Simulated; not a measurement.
# Run report: CH7NO2Si, geometry relaxation

CH7NO2Si, computed with RKS PBE0-D4/def2-TZVP.

The geometry is a transition state displaced along its imaginary mode. The reaction was set up to form O5–H6 and H1–O7 and to break H1–Si2 and H6–O7 (atoms counted from 1 in the order of the input); sticks are drawn by distance alone. Figures and captions count atoms from 1; the log counts them from 0 in places.

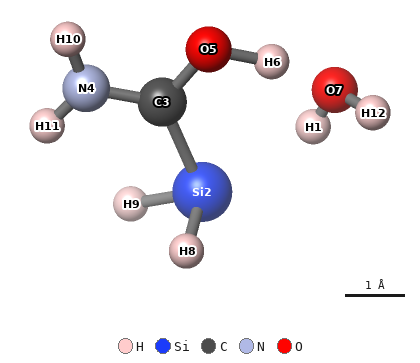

The input geometry (ball-and-stick view, seen at a tilt; atoms are numbered from 1 in the order of the input).

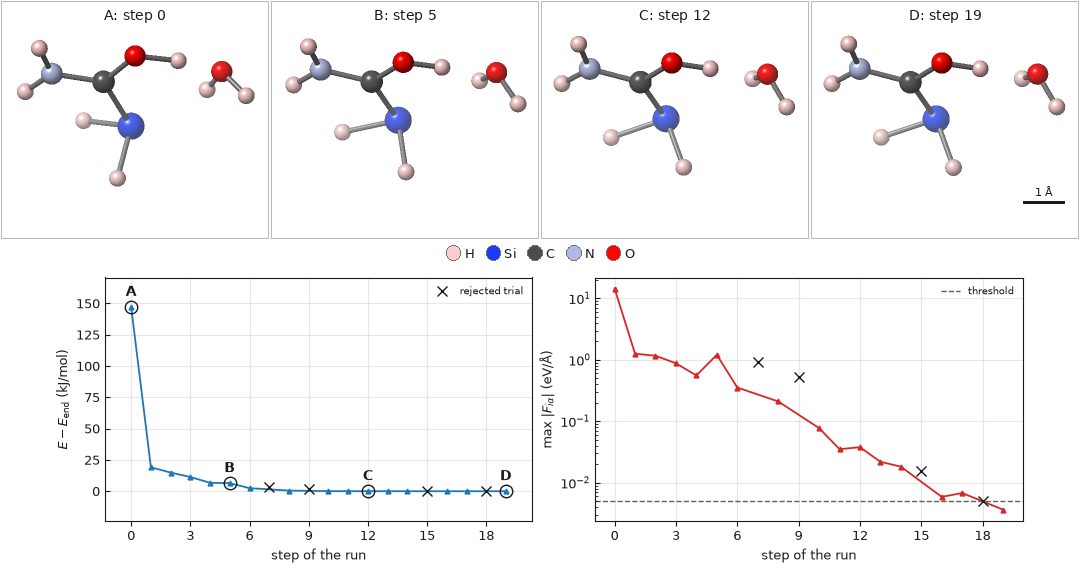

Frames of the relaxation (ball-and-stick view, seen at a tilt) above the curves, on which the letters mark them (the first geometry is step 0 here and step 1 in the log).

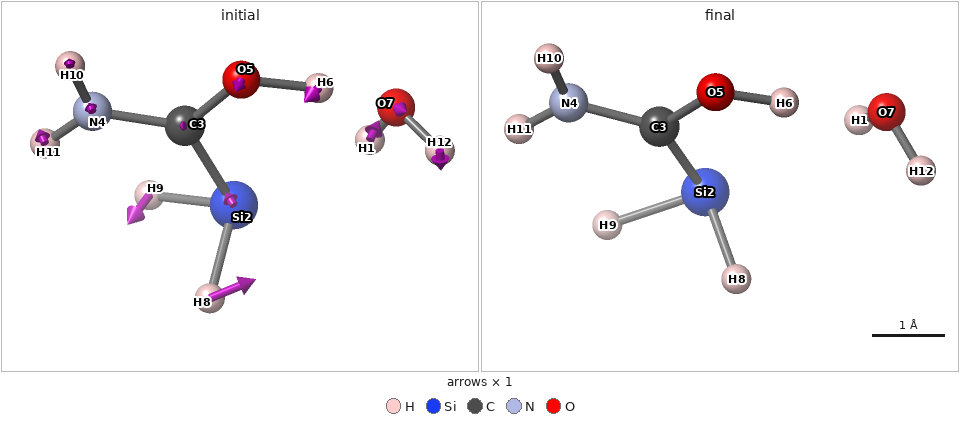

Before (left) and after (right) the relaxation, at one scale (ball-and-stick view, seen at a tilt). The pink arrows give the displacements, at true length. Over 19 geometry steps the energy falls by 147.2 kJ/mol. The largest force component goes from 14 to 0.0036 eV/Å. The line search rejected the trial steps at points 7, 9, 15, 18 (counted from 0) and went back. H8 moves most after the best rigid fit: 0.70 Å. Largest moves by element: H 0.70 Å, Si 0.25 Å, O 0.23 Å, N 0.16 Å, C 0.09 Å. Among the contacts that change: H1–O7 0.809 → 0.981 Å, O5–H6 1.144 → 1.000 Å, Si2–C3 1.979 → 1.920 Å, O7–H12 0.991 → 0.962 Å. Among the angles that change: C3–Si2–H9 97.8° → 95.0°, H1–O7–H12 106.8° → 104.7°. (Atoms are counted from 1 in the order of the input.)

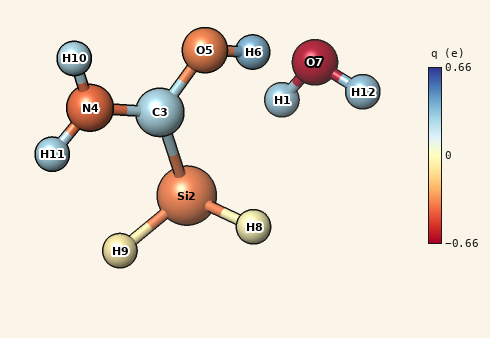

Mulliken charges, as the colour of each atom (ball-and-stick view, seen at a tilt; atoms are numbered from 1 in the order of the input; Mulliken charges depend strongly on the basis). By element: H −0.08 to +0.37, Si −0.36, C +0.26, N −0.39 and O −0.63 to −0.35 e.

The input and output of the run follow.

## Input file
```yaml
crystal:
  periodic: [false, false, false]
  atoms:
    - {symbol: H, position_ang: [1.924839, 0.524912, -0.459246]}
    - {symbol: Si, position_ang: [0.837485, -1.022420, 0.646914]}
    - {symbol: C, position_ang: [-0.725610, -0.045414, -0.074226]}
    - {symbol: N, position_ang: [-1.963851, -0.513568, -0.018426]}
    - {symbol: O, position_ang: [-0.605556, 1.079644, -0.703043]}
    - {symbol: H, position_ang: [0.506969, 1.315416, -0.829218]}
    - {symbol: O, position_ang: [1.852082, 1.218763, -0.869642]}
    - {symbol: H, position_ang: [0.506551, -0.672569, 2.080970]}
    - {symbol: H, position_ang: [0.266838, -2.408336, 0.562188]}
    - {symbol: H, position_ang: [-2.728297, -0.018625, -0.462680]}
    - {symbol: H, position_ang: [-2.126081, -1.385181, 0.432519]}
    - {symbol: H, position_ang: [2.254531, 1.927276, -0.306311]}
basis:
  gaussian: {orbitals: def2-TZVP}
hamiltonian: {xc: pbe0, dispersion: d4}
relax: {f_tol: 0.005, max_steps: 200}
```

Command:
```bash
dft run in.yaml --threads 8 --pin off --events-out ev --progress --plain --max-ram 19148MiB
```

## What the program printed
```
Functional definition: PBE0
  name "PBE0"
  cite "Adamo & Barone, J. Chem. Phys. 110, 6158 (1999) doi:10.1063/1.478522"
  cite "Perdew, Burke & Ernzerhof, Phys. Rev. Lett. 77, 3865 (1996) doi:10.1103/PhysRevLett.77.3865"
  parent pbe
  parameter a = 0.25
  parameter kappa = 0.804
  parameter beta = 0.06672455060314922
  exchange = (1 - a)*pbe_x(kappa = kappa, mu = beta*pi^2/3) + a*exact_x
  correlation = pbe_c(beta = beta)
1213 factors; their error is unknown
mean field evaluation 1: about -14594.5038 eV, gradient 7.0e1 eV
mean field evaluation 2: about -14589.6836 eV, gradient 8.7e1 eV
mean field evaluation 4: about -14602.6710 eV, gradient 2.7e0 eV
mean field evaluation 8: about -14602.6913 eV, gradient 1.1e-1 eV
mean field evaluation 16: about -14602.7343 eV, gradient 3.2e-4 eV
mean field -14602.73430803 eV, -536.6405877312 hartree, gradient 2.7e-5 eV, S^2 0.000000; 0 other end points of the search recorded, 0 dependent functions left out
the calculation of the forces begins
reference -14602.73433861 eV, -536.6405888553 hartree; 25, 25 occupied and 178, 178 virtual orbitals, 1213 factors
relax step   1: F+E_penalty+E_count = -14602.93674985 eV  Δ(F+E_penalty+E_count) = +0.000e0 eV  max|allowed force component| = 1.446e1 eV/Å  Δτ_max = 0.0000 Å  (30 SCF iters, accepted)
these checks for a lower state are left out or cut short: starts, cluster_reference, orbital_swaps, neighbouring_geometries, increment
1213 factors; their error is unknown
mean field -14604.06362959 eV, -536.6894393975 hartree, gradient 2.5e-5 eV, S^2 0.000000; 0 other end points of the search recorded, 0 dependent functions left out
[... from here on the field's lines of each further geometry are left out, up to the last ...]
relax step   2: F+E_penalty+E_count = -14604.26352156 eV  Δ(F+E_penalty+E_count) = -1.327e0 eV  max|allowed force component| = 1.258e0 eV/Å  Δτ_max = 0.1946 Å  (38 SCF iters, accepted)
relax step   3: F+E_penalty+E_count = -14604.30787006 eV  Δ(F+E_penalty+E_count) = -4.435e-2 eV  max|allowed force component| = 1.166e0 eV/Å  Δτ_max = 0.0921 Å  (33 SCF iters, accepted)
relax step   4: F+E_penalty+E_count = -14604.34452144 eV  Δ(F+E_penalty+E_count) = -3.665e-2 eV  max|allowed force component| = 8.777e-1 eV/Å  Δτ_max = 0.0925 Å  (32 SCF iters, accepted)
relax step   5: F+E_penalty+E_count = -14604.39281136 eV  Δ(F+E_penalty+E_count) = -4.829e-2 eV  max|allowed force component| = 5.563e-1 eV/Å  Δτ_max = 0.2000 Å  (32 SCF iters, accepted)
relax step   6: F+E_penalty+E_count = -14604.39579765 eV  Δ(F+E_penalty+E_count) = -2.986e-3 eV  max|allowed force component| = 1.208e0 eV/Å  Δτ_max = 0.1951 Å  (31 SCF iters, accepted)
relax step   7: F+E_penalty+E_count = -14604.43704731 eV  Δ(F+E_penalty+E_count) = -4.125e-2 eV  max|allowed force component| = 3.543e-1 eV/Å  Δτ_max = 0.2000 Å  (30 SCF iters, accepted)
relax step   8: F+E_penalty+E_count = -14604.42595284 eV  Δ(F+E_penalty+E_count) = +1.109e-2 eV  max|allowed force component| = 9.377e-1 eV/Å  Δτ_max = 0.1816 Å  (31 SCF iters, rejected (line search))
relax step   9: F+E_penalty+E_count = -14604.45713555 eV  Δ(F+E_penalty+E_count) = -2.009e-2 eV  max|allowed force component| = 2.103e-1 eV/Å  Δτ_max = 0.0908 Å  (31 SCF iters, accepted)
relax step  10: F+E_penalty+E_count = -14604.44361587 eV  Δ(F+E_penalty+E_count) = +1.352e-2 eV  max|allowed force component| = 5.262e-1 eV/Å  Δτ_max = 0.0616 Å  (32 SCF iters, rejected (line search))
relax step  11: F+E_penalty+E_count = -14604.46161509 eV  Δ(F+E_penalty+E_count) = -4.480e-3 eV  max|allowed force component| = 7.759e-2 eV/Å  Δτ_max = 0.0300 Å  (32 SCF iters, accepted)
relax step  12: F+E_penalty+E_count = -14604.46212098 eV  Δ(F+E_penalty+E_count) = -5.059e-4 eV  max|allowed force component| = 3.512e-2 eV/Å  Δτ_max = 0.0203 Å  (32 SCF iters, accepted)
relax step  13: F+E_penalty+E_count = -14604.46220573 eV  Δ(F+E_penalty+E_count) = -8.475e-5 eV  max|allowed force component| = 3.782e-2 eV/Å  Δτ_max = 0.0175 Å  (31 SCF iters, accepted)
relax step  14: F+E_penalty+E_count = -14604.46227466 eV  Δ(F+E_penalty+E_count) = -6.893e-5 eV  max|allowed force component| = 2.191e-2 eV/Å  Δτ_max = 0.0080 Å  (32 SCF iters, accepted)
relax step  15: F+E_penalty+E_count = -14604.46247662 eV  Δ(F+E_penalty+E_count) = -2.020e-4 eV  max|allowed force component| = 1.824e-2 eV/Å  Δτ_max = 0.0071 Å  (32 SCF iters, accepted)
relax step  16: F+E_penalty+E_count = -14604.46247334 eV  Δ(F+E_penalty+E_count) = +3.282e-6 eV  max|allowed force component| = 1.522e-2 eV/Å  Δτ_max = 0.0018 Å  (33 SCF iters, rejected (line search))
relax step  17: F+E_penalty+E_count = -14604.46249713 eV  Δ(F+E_penalty+E_count) = -2.051e-5 eV  max|allowed force component| = 5.881e-3 eV/Å  Δτ_max = 0.0009 Å  (34 SCF iters, accepted)
relax step  18: F+E_penalty+E_count = -14604.46251260 eV  Δ(F+E_penalty+E_count) = -1.547e-5 eV  max|allowed force component| = 6.796e-3 eV/Å  Δτ_max = 0.0058 Å  (33 SCF iters, accepted)
relax step  19: F+E_penalty+E_count = -14604.46250800 eV  Δ(F+E_penalty+E_count) = +4.609e-6 eV  max|allowed force component| = 5.003e-3 eV/Å  Δτ_max = 0.0025 Å  (33 SCF iters, rejected (line search))
the calculation of the forces begins
reference -14604.26157658 eV, -536.6967138151 hartree; 25, 25 occupied and 178, 178 virtual orbitals, 1213 factors
relax step  20: F+E_penalty+E_count = -14604.46251881 eV  Δ(F+E_penalty+E_count) = -6.202e-6 eV  max|allowed force component| = 3.641e-3 eV/Å  Δτ_max = 0.0012 Å  (33 SCF iters, accepted)
1213 factors; their error is unknown
mean field evaluation 160: about -14604.2615 eV, gradient 2.7e-5 eV
mean field -14604.26154642 eV, -536.6967127069 hartree, gradient 2.7e-5 eV, S^2 0.000000; 1 other end points of the search recorded, 0 dependent functions left out
the calculation of the forces begins
reference -14604.26157658 eV, -536.6967138151 hartree; 25, 25 occupied and 178, 178 virtual orbitals, 1213 factors
Total energy: -14604.46254896 eV, -536.7040994142 hartree
Atom 0 at     2.054971     0.469357    -0.769273 Å, force    -0.000946     0.000153    -0.001191 eV/Å
Atom 1 at     0.754798    -1.170023     0.476661 Å, force     0.002527    -0.000601     0.000954 eV/Å
Atom 2 at    -0.765148    -0.125710    -0.059243 Å, force    -0.003641     0.000944    -0.001710 eV/Å
Atom 3 at    -1.987888    -0.618038    -0.145124 Å, force     0.001710    -0.000300     0.000207 eV/Å
Atom 4 at    -0.678004     1.097460    -0.510046 Å, force    -0.000336    -0.000431     0.000886 eV/Å
Atom 5 at     0.283487     1.365902    -0.568783 Å, force     0.001259     0.000384     0.000001 eV/Å
Atom 6 at     1.904165     1.438497    -0.800617 Å, force     0.000686    -0.000816     0.001236 eV/Å
Atom 7 at     0.993420    -0.327758     1.712942 Å, force    -0.000643     0.000124     0.000939 eV/Å
Atom 8 at    -0.062218    -2.292834     1.078127 Å, force    -0.000388    -0.000164    -0.000473 eV/Å
Atom 9 at    -2.730030    -0.092866    -0.583923 Å, force    -0.000077     0.000139     0.000072 eV/Å
Atom 10 at    -2.174989    -1.531280     0.227637 Å, force    -0.000269    -0.000079     0.000046 eV/Å
Atom 11 at     2.407336     1.787191    -0.058558 Å, force     0.000118     0.000647    -0.000966 eV/Å
Dipole moment:    -0.543717     0.210143    -0.012129 e Å
```

## Trajectory as extended XYZ (Å, eV, eV/Å), 9 of the 20 frames kept, from step=1 to step=20
```
12
Properties=species:S:1:pos:R:3:forces:R:3 step=1 energy=-14602.93675
H     1.9248    0.5249   -0.4592    1.7715 -12.9271   7.3166
Si    0.8375   -1.0224    0.6469    0.0790  -0.1871   0.1603
C    -0.7256   -0.0454   -0.0742   -0.1893   0.0796  -0.2439
N    -1.9639   -0.5136   -0.0184    0.3216   0.5331  -0.3042
O    -0.6056    1.0796   -0.7030    1.3572   0.1070   0.1056
H     0.5070    1.3154   -0.8292   -1.6988  -0.6089   0.2313
O     1.8521    1.2188   -0.8696   -0.7348  14.4563  -6.8816
H     0.5066   -0.6726    2.0810   -0.1314  -0.0086   0.0363
H     0.2668   -2.4083    0.5622   -0.3302  -0.1138   0.1002
H    -2.7283   -0.0186   -0.4627    0.0770  -0.0792   0.0302
H    -2.1261   -1.3852    0.4325   -0.1144  -0.3803   0.2512
H     2.2545    1.9273   -0.3063   -0.4073  -0.8709  -0.8022
12
Properties=species:S:1:pos:R:3:forces:R:3 step=3 energy=-14604.30787
H     2.0386    0.4750   -0.5541    0.1060  -0.3856   0.1379
Si    0.8483   -1.0831    0.6307   -0.3525  -0.0336   0.0300
C    -0.7056   -0.0835   -0.0579    0.1472  -0.0801  -0.2672
N    -1.9394   -0.5512   -0.0326    0.0607   0.0797   0.0048
O    -0.5797    1.0583   -0.6439    0.7992   0.3138  -0.0622
H     0.4756    1.3031   -0.7656   -1.1660  -0.2328   0.1466
O     1.8618    1.3794   -0.9202    0.2986   0.6216   0.0996
H     0.4626   -0.6404    2.0297    0.1398   0.0149   0.0806
H     0.0783   -2.3931    0.6400    0.0852  -0.0247   0.0447
H    -2.6988   -0.0393   -0.4609    0.0129  -0.0059   0.0254
H    -2.1205   -1.4216    0.4325   -0.0017  -0.0480   0.0046
H     2.2787    1.9963   -0.2981   -0.1293  -0.2193  -0.2447
12
Properties=species:S:1:pos:R:3:forces:R:3 step=6 energy=-14604.39580
H     2.0215    0.4105   -0.7141   -0.1624   1.2079  -0.0501
Si    0.7929   -1.1267    0.5044   -0.1912   0.1128   0.6097
C    -0.7495   -0.0971   -0.0766    0.2056  -0.1981   0.0797
N    -1.9641   -0.6063   -0.1302   -0.0762   0.1332  -0.0284
O    -0.6521    1.1176   -0.5311   -0.0386  -0.0915  -0.0074
H     0.3289    1.3627   -0.6177   -0.1204   0.0442   0.0545
O     1.8779    1.4177   -0.8381    0.4276  -0.9739   0.3410
H     0.8157   -0.3494    1.8640    0.0146  -0.3618  -0.5925
H    -0.0126   -2.3676    0.9320    0.1464   0.3335  -0.0809
H    -2.7345   -0.0739   -0.5118    0.0149  -0.0545  -0.0144
H    -2.1255   -1.5219    0.2538    0.0101   0.0807  -0.0195
H     2.4013    1.8343   -0.1348   -0.2304  -0.2325  -0.2916
12
Properties=species:S:1:pos:R:3:forces:R:3 step=8 energy=-14604.42595 accepted=F
H     2.0682    0.5437   -0.8102    0.1022   0.1654   0.0672
Si    0.7274   -1.2582    0.4924   -0.1492   0.3878  -0.1661
C    -0.7775   -0.1506   -0.0614    0.9377  -0.5542   0.3051
N    -1.9984   -0.6239   -0.1468   -0.4976   0.1064  -0.1460
O    -0.6468    1.0583   -0.5208   -0.0934   0.3214  -0.0761
H     0.3167    1.3404   -0.5539   -0.1757  -0.1008   0.0309
O     1.9156    1.5124   -0.8036   -0.1648  -0.3100  -0.1237
H     1.0308   -0.3496    1.6711   -0.0269  -0.0642   0.0166
H    -0.1207   -2.3152    1.1724    0.0091   0.0590  -0.0114
H    -2.7225   -0.0675   -0.5771   -0.0944  -0.0546  -0.0308
H    -2.2163   -1.5414    0.2013    0.0905   0.0841   0.0324
H     2.4234    1.8516   -0.0634    0.0627  -0.0402   0.1018
12
Properties=species:S:1:pos:R:3:forces:R:3 step=11 energy=-14604.46162
H     2.0733    0.4782   -0.7720   -0.0139   0.0073  -0.0077
Si    0.7569   -1.1730    0.4665    0.0174  -0.0055   0.0258
C    -0.7622   -0.1292   -0.0674   -0.0052  -0.0126  -0.0085
N    -1.9884   -0.6157   -0.1333   -0.0042   0.0183  -0.0139
O    -0.6716    1.0873   -0.5334   -0.0776   0.0147  -0.0048
H     0.2890    1.3538   -0.5953    0.0512   0.0135   0.0031
O     1.9121    1.4457   -0.7948    0.0194  -0.0194   0.0309
H     0.9865   -0.3250    1.7033    0.0026  -0.0227  -0.0122
H    -0.0662   -2.2943    1.0642    0.0124   0.0043   0.0145
H    -2.7322   -0.0901   -0.5692   -0.0029  -0.0061   0.0047
H    -2.1774   -1.5218    0.2557    0.0061   0.0030  -0.0082
H     2.3800    1.7839   -0.0246   -0.0052   0.0053  -0.0238
12
Properties=species:S:1:pos:R:3:forces:R:3 step=13 energy=-14604.46221
H     2.0662    0.4692   -0.7673   -0.0249   0.0013  -0.0055
Si    0.7550   -1.1741    0.4723   -0.0152   0.0164   0.0142
C    -0.7661   -0.1267   -0.0614    0.0378  -0.0161   0.0105
N    -1.9888   -0.6185   -0.1468   -0.0037   0.0025   0.0064
O    -0.6789    1.0970   -0.5097   -0.0099   0.0230  -0.0173
H     0.2818    1.3679   -0.5712    0.0030  -0.0370   0.0100
O     1.9043    1.4362   -0.7991    0.0160   0.0089   0.0090
H     0.9967   -0.3280    1.7064    0.0015  -0.0013  -0.0080
H    -0.0628   -2.2913    1.0845   -0.0017   0.0010  -0.0109
H    -2.7320   -0.0910   -0.5808   -0.0035   0.0014  -0.0022
H    -2.1766   -1.5307    0.2281   -0.0005  -0.0039  -0.0020
H     2.4012    1.7899   -0.0551    0.0010   0.0039  -0.0041
12
Properties=species:S:1:pos:R:3:forces:R:3 step=15 energy=-14604.46248
H     2.0546    0.4706   -0.7733    0.0004  -0.0027   0.0008
Si    0.7553   -1.1717    0.4756   -0.0127   0.0136   0.0061
C    -0.7652   -0.1255   -0.0592    0.0182  -0.0100  -0.0037
N    -1.9880   -0.6176   -0.1443   -0.0004  -0.0051   0.0008
O    -0.6777    1.0971   -0.5111   -0.0007   0.0116  -0.0015
H     0.2837    1.3666   -0.5696   -0.0047  -0.0088   0.0031
O     1.9040    1.4397   -0.7994    0.0015   0.0022   0.0024
H     0.9958   -0.3269    1.7105    0.0006  -0.0043  -0.0032
H    -0.0635   -2.2914    1.0813    0.0025   0.0010  -0.0028
H    -2.7300   -0.0935   -0.5847   -0.0015   0.0017   0.0014
H    -2.1743   -1.5313    0.2278   -0.0024   0.0011   0.0000
H     2.4050    1.7836   -0.0536   -0.0010  -0.0003  -0.0035
12
Properties=species:S:1:pos:R:3:forces:R:3 step=18 energy=-14604.46251
H     2.0547    0.4693   -0.7684    0.0004  -0.0052  -0.0034
Si    0.7547   -1.1703    0.4763    0.0029  -0.0014   0.0013
C    -0.7651   -0.1258   -0.0593   -0.0068   0.0027  -0.0034
N    -1.9880   -0.6179   -0.1449    0.0036  -0.0013   0.0003
O    -0.6779    1.0973   -0.5104   -0.0009  -0.0006   0.0025
H     0.2836    1.3658   -0.5690    0.0021   0.0007  -0.0013
O     1.9043    1.4384   -0.8007    0.0003   0.0033   0.0042
H     0.9943   -0.3275    1.7121   -0.0012  -0.0002   0.0014
H    -0.0624   -2.2927    1.0784    0.0003   0.0004  -0.0004
H    -2.7300   -0.0927   -0.5838    0.0000   0.0003  -0.0002
H    -2.1750   -1.5312    0.2275   -0.0010  -0.0003   0.0007
H     2.4066    1.7873   -0.0581    0.0002   0.0016  -0.0018
12
Properties=species:S:1:pos:R:3:forces:R:3 step=20 energy=-14604.46252
H     2.0550    0.4694   -0.7693   -0.0009   0.0002  -0.0012
Si    0.7548   -1.1700    0.4767    0.0025  -0.0006   0.0010
C    -0.7651   -0.1257   -0.0592   -0.0036   0.0009  -0.0017
N    -1.9879   -0.6180   -0.1451    0.0017  -0.0003   0.0002
O    -0.6780    1.0975   -0.5100   -0.0003  -0.0004   0.0009
H     0.2835    1.3659   -0.5688    0.0013   0.0004   0.0000
O     1.9042    1.4385   -0.8006    0.0007  -0.0008   0.0012
H     0.9934   -0.3278    1.7129   -0.0006   0.0001   0.0009
H    -0.0622   -2.2928    1.0781   -0.0004  -0.0002  -0.0005
H    -2.7300   -0.0929   -0.5839   -0.0001   0.0001   0.0001
H    -2.1750   -1.5313    0.2276   -0.0003  -0.0001   0.0000
H     2.4073    1.7872   -0.0586    0.0001   0.0006  -0.0010
```

## Key numbers

| quantity | value |
| --- | --- |
| outcome | converged |
| total energy | −14604.4625 eV |
| mean-field energy | −14604.2616 eV |
| dispersion energy | −0.2010 eV |
| SCF solution under orbital rotations | stable |
| largest force (length of the vector) at the end | 0.004 eV/Å |
| dipole moment | 2.80 D |
| hardware | 8 threads of Arm Neoverse V1, 23 GiB of memory available, shared host |
| wall time | 46 s (CPU time 4.8 min) |
| peak memory | 0.51 GiB |
